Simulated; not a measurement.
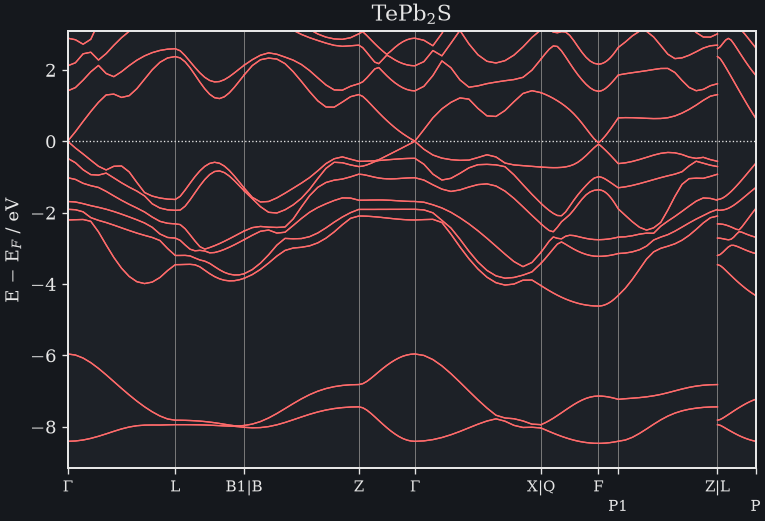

Band structure. Energies are counted from the Fermi level.

**Which Bravais lattice do the labels of the path belong to?**

A rhombohedral lattice: the path Γ–L–B1|B–Z–Γ–X|Q–F–P1–Z|L–P runs through the special points of its Brillouin zone.

Calculation on TePb₂S, space group R-3m (No. 166), 4 atoms in the primitive cell; a = 4.444 Å, c = 21.780 Å (hexagonal axes).

PBEsol, built-in PAW, spin-orbit coupling, no magnetisation, 7×7×7 k mesh, 420 eV cutoff, Fermi-Dirac smearing of 0.05 eV.

**Does this material conduct, going by its bands?**

A metal: bands cross the Fermi level along this path.

The bands touch or lie closer than the smearing at an even electron count, and semilocal functionals can close small gaps, so the real material need not be a metal. The PAW data sets were made with another functional. The cell comes from a database of computed structures, and whether it is the stable form of this composition wasn't checked. In reduced coordinates of the cell that was run, L is (0.5, 0, 0), B1 is (0.5, 0.187, −0.187), B is (0.813, 0.5, 0.187), Z is (0.5, 0.5, 0.5), X is (0.344, 0, −0.344), Q is (0.656, 0.344, 0), F is (0.5, 0.5, 0), P1 is (0.656, 0.656, 0.187) and P is (0.813, 0.344, 0.344).

The PBEsol band structure with spin-orbit coupling behind this (4 atoms in its input) took 46 s of wall time on 2 threads of Intel Xeon 6975P-C (Granite Rapids), with a peak memory of 1.2 GiB. The command was `dft run input.yaml --threads 2 --pin off --max-ram 5632MiB --backend cpu --events-out ev --progress --plain --runs-dir out`. The host was shared, so the time is rough. The program was a development build.
